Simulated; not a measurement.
# BP (F-43m): H_i (antibonding, by P), q = 0

How does the lattice of BP (F-43m) respond to H_i (antibonding, by P) at charge 0, and which states lie at the filling edge? The model is a cell of 54 host atoms with 1 H put in.

Calculated with an electronic-structure code; plane-wave PAW DFT, r2SCAN; relaxation and single points of a defect supercell.

## (1) Set-up

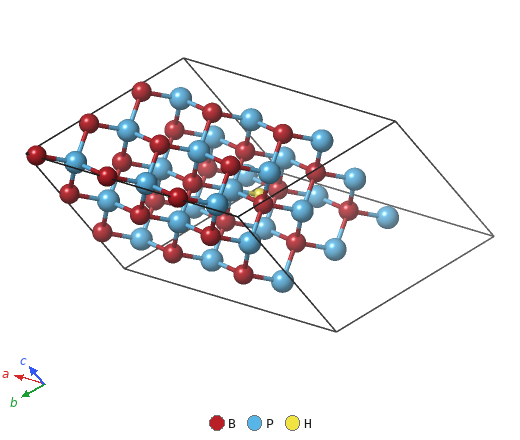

The starting structure, seen from a free direction (boron red, phosphorus blue, hydrogen yellow).

The cell holds 55 atoms: 27 B, 27 P and 1 H. Cell: a = 9.623 Å, b = 9.623 Å, c = 9.623 Å, α = 60.0°, β = 60.0°, γ = 60.0°. It derives from BP (space group F-43m). Nearest the centre at fractional (0.189, 0.523, 0.523): H55 at 0.00 Å, P10 at 1.43 Å, B17 at 2.01 Å, B29 at 2.01 Å, B33 at 2.01 Å, P46 at 2.20 Å, P8 at 2.20 Å, P4 at 2.20 Å.

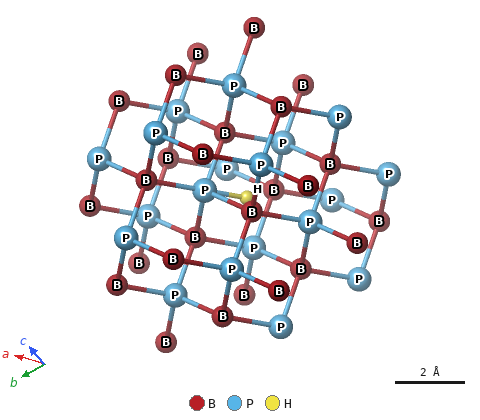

The atoms within 5 Å of the centre.

Screening for the image-charge correction: ε∞ = 9.31, ε0 = 9.42, computed on the host (DFPT, PBEsol, on the r2SCAN cell), and a cell off the functional's own equilibrium shifts the ionic part.

The cell's shortest repeat is 9.6 Å.

The run is spin-polarised, with the moment locked to 1 μB.

## (2) Geometry, r2SCAN

Random displacements of about 0.05 Å break the site symmetry at the start, so that the relaxation can reach a distorted minimum if there is one. Forces are taken on a 2×2×2 shifted mesh. The electron count is odd, so at least one spin is unpaired; this run locks the moment at 1 μB.

Input file q0_M1.relax/input.yaml:

```yaml
crystal:
  lattice:
    - [0.0, 6.80455623, 6.80455623]
    - [6.80455623, 0.0, 6.80455623]
    - [6.80455623, 6.80455623, 0.0]
  atoms:
    - { symbol: B, position: [0.0, 0.0, 0.0] }
    - { symbol: P, position: [0.25, 0.25, 0.25] }
    - { symbol: B, position: [0.0, 0.0, 0.33333333] }
    - { symbol: P, position: [0.25, 0.25, 0.58333333] }
    - { symbol: B, position: [0.0, 0.0, 0.66666667] }
    - { symbol: P, position: [0.25, 0.25, 0.91666667] }
    - { symbol: B, position: [0.0, 0.33333333, 0.0] }
    - { symbol: P, position: [0.25, 0.58333333, 0.25] }
    - { symbol: B, position: [0.0, 0.33333333, 0.33333333] }
    - { symbol: P, position: [0.25, 0.58333333, 0.58333333] }
    - { symbol: B, position: [0.0, 0.33333333, 0.66666667] }
    - { symbol: P, position: [0.25, 0.58333333, 0.91666667] }
    - { symbol: B, position: [0.0, 0.66666667, 0.0] }
    - { symbol: P, position: [0.25, 0.91666667, 0.25] }
    - { symbol: B, position: [0.0, 0.66666667, 0.33333333] }
    - { symbol: P, position: [0.25, 0.91666667, 0.58333333] }
    - { symbol: B, position: [0.0, 0.66666667, 0.66666667] }
    - { symbol: P, position: [0.25, 0.91666667, 0.91666667] }
    - { symbol: B, position: [0.33333333, 0.0, 0.0] }
    - { symbol: P, position: [0.58333333, 0.25, 0.25] }
    - { symbol: B, position: [0.33333333, 0.0, 0.33333333] }
    - { symbol: P, position: [0.58333333, 0.25, 0.58333333] }
    - { symbol: B, position: [0.33333333, 0.0, 0.66666667] }
    - { symbol: P, position: [0.58333333, 0.25, 0.91666667] }
    - { symbol: B, position: [0.33333333, 0.33333333, 0.0] }
    - { symbol: P, position: [0.58333333, 0.58333333, 0.25] }
    - { symbol: B, position: [0.33333333, 0.33333333, 0.33333333] }
    - { symbol: P, position: [0.58333333, 0.58333333, 0.58333333] }
    - { symbol: B, position: [0.33333333, 0.33333333, 0.66666667] }
    - { symbol: P, position: [0.58333333, 0.58333333, 0.91666667] }
    - { symbol: B, position: [0.33333333, 0.66666667, 0.0] }
    - { symbol: P, position: [0.58333333, 0.91666667, 0.25] }
    - { symbol: B, position: [0.33333333, 0.66666667, 0.33333333] }
    - { symbol: P, position: [0.58333333, 0.91666667, 0.58333333] }
    - { symbol: B, position: [0.33333333, 0.66666667, 0.66666667] }
    - { symbol: P, position: [0.58333333, 0.91666667, 0.91666667] }
    - { symbol: B, position: [0.66666667, 0.0, 0.0] }
    - { symbol: P, position: [0.91666667, 0.25, 0.25] }
    - { symbol: B, position: [0.66666667, 0.0, 0.33333333] }
    - { symbol: P, position: [0.91666667, 0.25, 0.58333333] }
    - { symbol: B, position: [0.66666667, 0.0, 0.66666667] }
    - { symbol: P, position: [0.91666667, 0.25, 0.91666667] }
    - { symbol: B, position: [0.66666667, 0.33333333, 0.0] }
    - { symbol: P, position: [0.91666667, 0.58333333, 0.25] }
    - { symbol: B, position: [0.66666667, 0.33333333, 0.33333333] }
    - { symbol: P, position: [0.91666667, 0.58333333, 0.58333333] }
    - { symbol: B, position: [0.66666667, 0.33333333, 0.66666667] }
    - { symbol: P, position: [0.91666667, 0.58333333, 0.91666667] }
    - { symbol: B, position: [0.66666667, 0.66666667, 0.0] }
    - { symbol: P, position: [0.91666667, 0.91666667, 0.25] }
    - { symbol: B, position: [0.66666667, 0.66666667, 0.33333333] }
    - { symbol: P, position: [0.91666667, 0.91666667, 0.58333333] }
    - { symbol: B, position: [0.66666667, 0.66666667, 0.66666667] }
    - { symbol: P, position: [0.91666667, 0.91666667, 0.91666667] }
    - { symbol: H, position: [0.189277, 0.522611, 0.522611] }
  host:
    repeats: [3, 3, 3]
    atoms:
      - { symbol: B, position: [0.0, 0.0, 0.0] }
      - { symbol: P, position: [0.75, 0.75, 0.75] }
basis:
  ecutwfc: 500
  xc_grid: 2
hamiltonian:
  xc: r2scan
  pseudopotentials: { kind: paw, paw: { folder: soft_1 } }
kpoints:
  mp_grid: { grid: [2, 2, 2], shift: [0.5, 0.5, 0.5] }
magnetization:
  spin_polarized: true
  initial_magnetization: 1
  spin_locking: { lock_magnetization: hard }
scf:
  occupations: { method: fixed }
  max_iter: 60
output:
  forces: true
  charged_corrections:
    epsilon: 9.31
    static_epsilon: 9.42
    defect_position: [0.189277, 0.522611, 0.522611]
relax:
  f_tol: 0.02
  max_steps: 80
  random_displacement: { amplitude: 0.05, seed: 8337 }
checkpoint:
  write: "../q0_M1.relax.run"
  compress: false
  write_wavefunctions: true
  write_every: 100000
```

On the command line:

```console
$ dft run input.yaml --threads 4 --pin off --max-ram 7536MiB --backend cpu --events-out ev --progress --plain --runs-dir out
```

Numbers of over 12 decimals in the logs are rounded to 6 here.

What it wrote:

```text
[... repeated set-up lines and file paths are left out, and long positions are rounded to six places ...]
Warning: This run holds its total moment fixed (magnetization.spin_locking.lock_magnetization: hard) and mixes its density by anderson or broyden (scf.mixing.algorithm, typed or taken by auto). [...]
Engine: dft, aarch64-unknown-linux-gnu
Pseudopotentials: kind: paw
Pseudopotential: B, paw, valence charge 3, recommended cutoff 500 eV (meta_gga), soft_1/B.paw
Pseudopotential: P, paw, valence charge 5, recommended cutoff 500 eV (meta_gga), soft_1/P.paw
Pseudopotential: H, paw, valence charge 1, recommended cutoff 500 eV (meta_gga), soft_1/H.paw
Functional definition: r2SCAN
  parameter k0 = 0.174
  parameter k1 = 0.065
  parameter a1 = 4.9479
  exchange = r2scan_x(k0 = k0, k1 = k1, a1 = a1)
  correlation = r2scan_c
Crystal: 55 atoms, lattice volume = 630.129 Å³
Basis set: ecut = 500 eV, 16049 PW (Γ), exchange–correlation on 144×144×144 points (8 copies of the dense FFT grid, shifted against one another)
Bands: 164, of which v1, the nominal top of the filled ones, is band 109 counted from 1 (108 counted from 0)
Symmetry: 1 space group operations
k-points: 4 of 8 (time reversal used)
Non-local potential: B, projectors of the file, l = 0: 2, l = 1: 2, l = 2: 1
Non-local potential: P, projectors of the file, l = 0: 2, l = 1: 2, l = 2: 1
Non-local potential: H, projectors of the file, l = 0: 2, l = 1: 1
PAW form: soft (Blöchl's): semilocal exchange-correlation on the pseudo side does not see the compensation charge
PAW frozen core: B, regenerated for the run's functional (the file was generated under x = pbe(κ = 0.804, μ = 0.219515), c = pbe(β = 0.066725))
PAW frozen core: P, regenerated for the run's functional (the file was generated under x = pbe(κ = 0.804, μ = 0.219515), c = pbe(β = 0.066725))
PAW one-centre angular grid: B, 302 points (default); XC on 223 of its mesh's 2233 points in the sphere
PAW one-centre angular grid: P, 302 points (default); XC on 160 Gauss nodes
PAW one-centre angular grid: H, 302 points (default); XC on 160 Gauss nodes
Initial density: superposition of atomic densities (chi_scale 0.1, normalization cell)
Starting moments: Σ|m| = 1 μB on 55 of 55 sites
Initial wavefunctions: pseudopotential atomic-orbital guess
Functional: x = r2scan, c = r2scan; τ floored in thin density (d = 2e-4 eV/Å³)
SCF iter   1: F=—  HF=-24771.529669 eV  |F-HF|=—  |Δ(HF+E_count)|=         —  Δρ=4.33e-2 (↑4.33e-2 ↓4.26e-2)  dr2=4.91e1  dr2_τ=1.44e0  dr2_m=8.24e-2  M=1.000 μB ∫|m|=1.004 μB  β_m=1.20  ethr=3.10e-3  ⟨swp⟩=5.8  Hψ=4692  notcnv=0  defer=400
preconditioner: auto → Resta (q_TF=auto, 2.284 Å⁻¹)  ε∞=4.5  [insulator: Δε(μ)=0.356 eV  Ē_g=11.729 eV  n_scr=136 (ndim 8)  ℏωp=21.8 eV  f_vac=0.000  ε∞_Penn≈4.5]
spin=Collinear: Resta preconditioning applied to the charge; magnetization (m = ρ↑ − ρ↓) channel mixes plain (no charge-response kernel on spin).
SCF iter   2: F=—  HF=-24765.177340 eV  |F-HF|=—  |Δ(HF+E_count)|=    6.35e0  Δρ=2.97e-2 (↑2.97e-2 ↓2.95e-2)  dr2=2.22e1  dr2_τ=4.87e-2  dr2_m=3.49e-3  M=1.000 μB ∫|m|=1.115 μB  β_m=1.20  ethr=3.10e-3  ⟨swp⟩=2.5  Hψ=2255  notcnv=0  defer=410  κ⁻¹=1.0e0(r=1)
SCF iter   3: F=—  HF=-24761.937005 eV  |F-HF|=—  |Δ(HF+E_count)|=    3.24e0  Δρ=1.06e-2 (↑1.05e-2 ↓1.06e-2)  dr2=2.56e0  dr2_τ=1.02e-2  dr2_m=3.81e-3  M=1.000 μB ∫|m|=1.224 μB  β_m=1.20  ethr=3.10e-3  ⟨swp⟩=2.5  Hψ=1858  notcnv=0  defer=401  κ⁻¹=6.5e-2(r=2)
SCF iter   4: F=—  HF=-24761.874368 eV  |F-HF|=—  |Δ(HF+E_count)|=   6.26e-2  Δρ=5.11e-3 (↑5.11e-3 ↓5.10e-3)  dr2=6.81e-1  dr2_τ=1.93e-3  dr2_m=4.76e-4  M=1.000 μB ∫|m|=1.180 μB  β_m=1.20  ethr=1.18e-3  ⟨swp⟩=3.5  Hψ=1690  notcnv=0  defer=425  κ⁻¹=7.2e-3(r=3)
SCF iter   5: F=—  HF=-24761.839501 eV  |F-HF|=—  |Δ(HF+E_count)|=   3.49e-2  Δρ=1.07e-3 (↑1.05e-3 ↓1.07e-3)  dr2=1.37e-2  dr2_τ=4.33e-4  dr2_m=1.58e-3  M=1.000 μB ∫|m|=1.128 μB  β_m=1.20  ethr=3.14e-4  ⟨swp⟩=2.9  Hψ=1883  notcnv=0  defer=427  κ⁻¹=2.1e-4(r=4)
SCF iter   6: F=—  HF=-24761.849989 eV  |F-HF|=—  |Δ(HF+E_count)|=   1.05e-2  Δρ=6.83e-4 (↑6.76e-4 ↓6.83e-4)  dr2=5.34e-3  dr2_τ=1.74e-4  dr2_m=4.26e-5  M=1.000 μB ∫|m|=1.157 μB  β_m=1.20  ethr=6.33e-6  ⟨swp⟩=3.5  Hψ=1899  notcnv=0  defer=428  κ⁻¹=1.0e-4(r=5)
SCF iter   7: F=—  HF=-24761.852056 eV  |F-HF|=—  |Δ(HF+E_count)|=   2.07e-3  Δρ=3.74e-4 (↑3.74e-4 ↓3.73e-4)  dr2=1.52e-3  dr2_τ=4.69e-5  dr2_m=3.27e-5  M=1.000 μB ∫|m|=1.161 μB  β_m=1.20  ethr=2.46e-6  ⟨swp⟩=3.0  Hψ=2009  notcnv=0  defer=428  κ⁻¹=3.9e-5(r=6)
SCF iter   8: F=—  HF=-24761.853411 eV  |F-HF|=—  |Δ(HF+E_count)|=   1.35e-3  Δρ=5.84e-5 (↑5.84e-5 ↓5.81e-5)  dr2=7.45e-5  dr2_τ=6.44e-7  dr2_m=1.79e-6  M=1.000 μB ∫|m|=1.156 μB  β_m=1.20  ethr=7.01e-7  ⟨swp⟩=2.0  Hψ=1821  notcnv=0  defer=428  κ⁻¹=2.4e-6(r=7)
SCF iter   9: F=—  HF=-24761.853426 eV  |F-HF|=—  |Δ(HF+E_count)|=   1.53e-5  Δρ=2.50e-5 (↑2.50e-5 ↓2.48e-5)  dr2=1.33e-5  dr2_τ=3.34e-7  dr2_m=1.32e-7  M=1.000 μB ∫|m|=1.155 μB  β_m=1.20  ethr=3.43e-8  ⟨swp⟩=2.4  Hψ=1808  notcnv=0  defer=428  κ⁻¹=6.2e-7(r=8)
SCF iter  10: F=—  HF=-24761.853421 eV  |F-HF|=—  |Δ(HF+E_count)|=   5.12e-6  Δρ=8.77e-6 (↑8.70e-6 ↓8.77e-6)  dr2=8.80e-7  dr2_τ=1.24e-7  dr2_m=8.35e-8  M=1.000 μB ∫|m|=1.154 μB  β_m=1.20  ethr=4.61e-9  ⟨swp⟩=4.4  Hψ=3484  notcnv=0  κ⁻¹=9.5e-8(r=8)
SCF iter  11: F=-24761.853419 eV  HF=-24761.853420 eV  |F-HF|=4.73e-7  |Δ(HF+E_count)|=   9.43e-7  Δρ=4.71e-6 (↑4.71e-6 ↓4.61e-6)  dr2=2.69e-7  dr2_τ=4.61e-8  dr2_m=4.22e-9  M=1.000 μB ∫|m|=1.155 μB  ethr=4.06e-10  ⟨swp⟩=3.2  Hψ=3082  notcnv=0
SCF 1 converged in 11 iterations: F = -24761.853419 eV  dr2 = 2.69e-7
  greatest PAW one-centre occupation: 0.767 electrons in one spin orbital (limit 2), on the P atom at site 7 (counted from 0), in its partial waves of l = 0
relax step   1: F+E_penalty+E_count = -24761.85341934 eV  Δ(F+E_penalty+E_count) = +0.000e0 eV  max|allowed force component| = 1.613e0 eV/Å  Δτ_max = 0.0000 Å  (11 SCF iters, dr2 threshold 1.00e-5 eV, accepted)
[... the SCF cycles and remarks between the steps are left out from here to the last step ...]
relax step   2: F+E_penalty+E_count = -24763.14697606 eV  Δ(F+E_penalty+E_count) = -1.294e0 eV  max|allowed force component| = 7.670e-1 eV/Å  Δτ_max = 0.1358 Å  (7 SCF iters, dr2 threshold 1.00e-4 eV, accepted)
relax step   3: F+E_penalty+E_count = -24763.54226439 eV  Δ(F+E_penalty+E_count) = -3.953e-1 eV  max|allowed force component| = 2.131e-1 eV/Å  Δτ_max = 0.2000 Å  (7 SCF iters, dr2 threshold 3.68e-5 eV, accepted)
relax step   4: F+E_penalty+E_count = -24763.56318667 eV  Δ(F+E_penalty+E_count) = -2.092e-2 eV  max|allowed force component| = 2.588e-2 eV/Å  Δτ_max = 0.2000 Å  (9 SCF iters, dr2 threshold 3.50e-6 eV, accepted)
relax step   5: F+E_penalty+E_count = -24763.56319110 eV  Δ(F+E_penalty+E_count) = -4.424e-6 eV  max|allowed force component| = 2.634e-2 eV/Å  Δτ_max = 0.0015 Å  (5 SCF iters, accepted)
relax step   6: F+E_penalty+E_count = -24763.56328220 eV  Δ(F+E_penalty+E_count) = -9.110e-5 eV  max|allowed force component| = 1.589e-2 eV/Å  Δτ_max = 0.0149 Å  (8 SCF iters, accepted)
SCF iter   1: F=—  HF=-24763.562403 eV  |F-HF|=—  |Δ(HF+E_count)|=         —  Δρ=3.60e-4 (↑3.60e-4 ↓1.87e-4)  dr2=5.26e-4  dr2_τ=3.46e-5  dr2_m=3.08e-4  M=1.000 μB ∫|m|=1.172 μB  β_m=1.20  ethr=2.73e-6  ⟨swp⟩=5.5  Hψ=2668  notcnv=0  defer=427
SCF iter   2: F=—  HF=-24763.563463 eV  |F-HF|=—  |Δ(HF+E_count)|=   1.06e-3  Δρ=1.34e-4 (↑1.34e-4 ↓1.16e-4)  dr2=2.54e-4  dr2_τ=6.15e-7  dr2_m=4.75e-6  M=1.000 μB ∫|m|=1.172 μB  β_m=1.20  ethr=2.42e-7  ⟨swp⟩=3.0  Hψ=2309  notcnv=0  defer=427  κ⁻¹=1.0e0(r=1)
SCF iter   3: F=—  HF=-24763.563531 eV  |F-HF|=—  |Δ(HF+E_count)|=   6.76e-5  Δρ=8.44e-5 (↑8.21e-5 ↓8.44e-5)  dr2=1.13e-4  dr2_τ=2.50e-7  dr2_m=3.83e-7  M=1.000 μB ∫|m|=1.172 μB  β_m=1.20  ethr=1.17e-7  ⟨swp⟩=2.0  Hψ=1724  notcnv=0  defer=427  κ⁻¹=8.4e-2(r=2)
SCF iter   4: F=—  HF=-24763.563568 eV  |F-HF|=—  |Δ(HF+E_count)|=   3.71e-5  Δρ=3.34e-5 (↑1.78e-5 ↓3.34e-5)  dr2=9.78e-6  dr2_τ=4.63e-8  dr2_m=8.86e-7  M=1.000 μB ∫|m|=1.172 μB  β_m=1.20  ethr=5.22e-8  ⟨swp⟩=2.0  Hψ=1802  notcnv=0  defer=424  κ⁻¹=1.8e-2(r=3)
SCF iter   5: F=—  HF=-24763.563378 eV  |F-HF|=—  |Δ(HF+E_count)|=   1.90e-4  Δρ=1.02e-5 (↑7.17e-6 ↓1.02e-5)  dr2=1.68e-6  dr2_τ=6.93e-9  dr2_m=3.80e-8  M=1.000 μB ∫|m|=1.172 μB  β_m=1.20  ethr=4.51e-9  ⟨swp⟩=2.9  Hψ=1873  notcnv=0  defer=424  κ⁻¹=3.1e-3(r=4)
SCF iter   6: F=—  HF=-24763.563379 eV  |F-HF|=—  |Δ(HF+E_count)|=   1.35e-6  Δρ=4.98e-6 (↑4.98e-6 ↓4.18e-6)  dr2=4.09e-7  dr2_τ=2.93e-9  dr2_m=4.81e-9  M=1.000 μB ∫|m|=1.172 μB  β_m=1.20  ethr=7.74e-10  ⟨swp⟩=2.5  Hψ=1807  notcnv=0  defer=424  κ⁻¹=6.3e-4(r=5)
SCF iter   7: F=—  HF=-24763.563380 eV  |F-HF|=—  |Δ(HF+E_count)|=   1.62e-7  Δρ=1.95e-6 (↑1.95e-6 ↓1.71e-6)  dr2=4.55e-8  dr2_τ=4.42e-10  dr2_m=1.53e-9  M=1.000 μB ∫|m|=1.172 μB  β_m=1.20  ethr=4.61e-11  ⟨swp⟩=5.0  Hψ=3743  notcnv=0  κ⁻¹=5.8e-5(r=6)
SCF iter   8: F=-24763.563380 eV  HF=-24763.563380 eV  |F-HF|=1.22e-8  |Δ(HF+E_count)|=   5.35e-8  Δρ=9.48e-7 (↑8.64e-7 ↓9.48e-7)  dr2=1.15e-8  dr2_τ=1.09e-10  dr2_m=1.37e-10  M=1.000 μB ∫|m|=1.172 μB  ethr=2.10e-11  ⟨swp⟩=4.4  Hψ=3366  notcnv=0
SCF 7 converged in 8 iterations: F = -24763.563380 eV  dr2 = 1.15e-8
relax step   7: F+E_penalty+E_count = -24763.56337964 eV  Δ(F+E_penalty+E_count) = -9.744e-5 eV  max|allowed force component| = 6.903e-3 eV/Å  Δτ_max = 0.0201 Å  (8 SCF iters, accepted)
NSCF: frozen V_eff on 4 k-points
the band table was solved once a step of the walk had ended and its energy, with any forces and stress, was formed, with the checks that follow a solve (7750 applications of the Hamiltonian). They found nothing against the state; [...]
iter 1 solved again at ethr=5.31e-12 eV; its pass at ethr=3.10e-3 eV (dr2=1.15e-8 eV) is discarded
SCF iter   1: F=—  HF=-24763.563380 eV  |F-HF|=—  |Δ(HF+E_count)|=         —  Δρ=9.46e-7 (↑8.64e-7 ↓9.46e-7)  dr2=1.15e-8  dr2_τ=1.08e-10  dr2_m=1.35e-10  M=1.000 μB ∫|m|=1.172 μB  β_m=1.20  ethr=5.31e-12  ⟨swp⟩=1.0  Hψ=3656  notcnv=0
SCF iter   2: F=-24763.563380 eV  HF=-24763.563380 eV  |F-HF|=7.61e-9  |Δ(HF+E_count)|=   6.71e-9  Δρ=6.81e-7 (↑6.55e-7 ↓6.81e-7)  dr2=6.05e-9  dr2_τ=5.53e-11  dr2_m=7.18e-12  M=1.000 μB ∫|m|=1.172 μB  ethr=5.31e-12  ⟨swp⟩=2.8  Hψ=2219  notcnv=0
SCF 8 converged in 2 iterations: F = -24763.563380 eV  dr2 = 6.05e-9
NSCF: frozen V_eff on 4 k-points
the band table was solved once a step of the walk had ended and its energy, with any forces and stress, was formed, with the checks that follow a solve (4867 applications of the Hamiltonian). They found nothing against the state; [...]
SCF converged after 2 iterations
Stability not checked: this state was not tested for a lower state beside it, because the mixer in use, unlike msr1, does not test its closes by its own steps (another_mixer; see scf.mixing.algorithm and scf.lower_state_search)
Magnetization: 1.0000 μB (109.0000 up, 108.0000 down)
Absolute magnetization: 1.1747 μB (∫|ρ↑−ρ↓|, with the PAW one-centre terms)
Spin contamination: 0.0072 ħ² per cell (⟨S²⟩ above its minimum at these occupations)
Per-site moments (μB) at R_I (Å): [(0.00125564, 0.809403), (0.00171537, 0.808014), (0.00235168, 0.810387), [... 52 left out ...]
Free energy (F): -24763.563380 eV
Harris-Foulkes:  -24763.563380 eV  (|F-HF|=7.61e-9)
Internal energy: -24763.563380 eV  (E = F + TS)
E sigma→0 (E₀):  -24763.563380 eV
Fermi energy:    9.027395 (↑ 9.004706, ↓ 9.027395) eV
--- Per-component energies (eV) ---
  E_band       = 521.014349
  E_kinetic    = 3277.545544
  E_local      = -1627.320420  (includes V_loc(G=0)·N_el)
  E_nonlocal   = 1049.732071
  E_hartree    = 461.181566
  E_xc         = -2751.746798
  E_vxc        = -2958.850746  (∫ρ·V_xc dr)
  E_paw        = -17432.435993  (= ΣΔE_a)
  E_vpaw       = -276.874773  (= ΣTr[D̂ρ^β])
  E_aug_tail   = -0.000058  (compensation charges beyond the density's cutoff)
  E_vtau       = 134.419590  (kinetic-family band-sum trace: ∫τ·v_τ [+ j·A + Jᵃ·Aᵃ] dr)
  E_ewald      = -7737.568610
  E_core_change = -2.950681  (= ΣΔE_core)
  E_smearing   = -0.000000  (= −TS)
  E_closure    = -0.000000  (closes the sum)
  Σ components = -24763.563380   (vs F -24763.563380, Δ=0.00e0)
--- Forces (eV/Å), atoms counted from 1 ---
  atom   1  B     -0.00057286    -0.00165231    -0.00207328
  atom   2  P      0.00068094     0.00258102     0.00252740
  [... 1 atom left out ...]
  atom   4  P     -0.00056970     0.00518890    -0.00247939
  [... 3 atoms left out ...]
  atom   8  P     -0.00114162     0.00102672     0.00476143
  [... 1 atom left out ...]
  atom  10  P     -0.00703712    -0.00631852    -0.00655198
  atom  11  B     -0.00232540    -0.00149251    -0.00147250
  [... 3 atoms left out ...]
  atom  15  B     -0.00260006    -0.00347295    -0.00317945
  [... 1 atom left out ...]
  atom  17  B      0.00662271    -0.00137229    -0.00230310
  [... 11 atoms left out ...]
  atom  29  B     -0.00286719     0.00579928    -0.00053155
  [... 3 atoms left out ...]
  atom  33  B     -0.00302017    -0.00162111     0.00570287
  [... 12 atoms left out ...]
  atom  46  P      0.00485199    -0.00133587    -0.00150074
  [... 8 atoms left out ...]
  atom  55  H     -0.00205271    -0.00169548    -0.00203345
  max |Σ_I F_I| component: 1.06e-2 eV/Å
--- Band table (eV; the first three rows and the last of 8) ---
  k-point 0 ↑: bands = ["-6.9748", "-5.9514", "-5.4010", "-5.2217", [... 156 left out ...] "15.7102", "15.7102", "16.3433", "16.8128"]
  k-point 1 ↑: bands = ["-6.6378", "-6.2777", "-5.9277", "-5.6219", [... 156 left out ...] "15.6945", "15.8000", "15.8611", "15.8643"]
  [... further k-points left out ...]
--- Relaxed structure (7 steps of the walk, 7 accepted, 0 SCFs on fresh bases) ---
  F+E_penalty+E_count = -24763.56337964 eV   max|allowed force component| = 6.903e-3 eV/Å
  atoms:
    - { symbol: B, position: [0.000833, 2.1873255120070847e-5, 0.000863] }
    - { symbol: P, position: [0.250839, 0.249783, 0.250625] }
    [... 1 atom left out ...]
    - { symbol: P, position: [0.250855, 0.249767, 0.584270] }
    [... 3 atoms left out ...]
    - { symbol: P, position: [0.250849, 0.583445, 0.250591] }
    [... 1 atom left out ...]
    - { symbol: P, position: [0.250760, 0.583352, 0.584189] }
    - { symbol: B, position: [-0.000436, 0.332156, 0.668829] }
    [... 3 atoms left out ...]
    - { symbol: B, position: [-0.000427, 0.667986, 0.332996] }
    [... 1 atom left out ...]
    - { symbol: B, position: [-0.000664, 0.668110, 0.668945] }
    [... 11 atoms left out ...]
    - { symbol: B, position: [0.335520, 0.331922, 0.668952] }
    [... 3 atoms left out ...]
    - { symbol: B, position: [0.335523, 0.668110, 0.332761] }
    [... 12 atoms left out ...]
    - { symbol: P, position: [0.917175, 0.583438, 0.584279] }
    [... 8 atoms left out ...]
    - { symbol: H, position: [0.168551, 0.501194, 0.501992] }
```

Run time: 5.7 min. Hardware: 4 threads of Arm Neoverse V2, shared host; peak memory 3.5 GiB; 22 min of CPU time.

[end of part 1 of 2]

[Logs are printed without paths, hosts, clocks, repeated set-up lines and the standing remarks that a program may print on its own settings, such as how far it seeks lower states.]

[Hosts, paths, dates, database ids (printed as entryN), source tags and the programs' standing remarks are cut or masked in the printed files.]

[A defect's name tells the site on which it was built; relaxed atoms can leave that site.]

[For some hosts the program warned that the k-mesh of the response run may be too coarse for force constants and the static dielectric constant; such warnings are not shown here.]
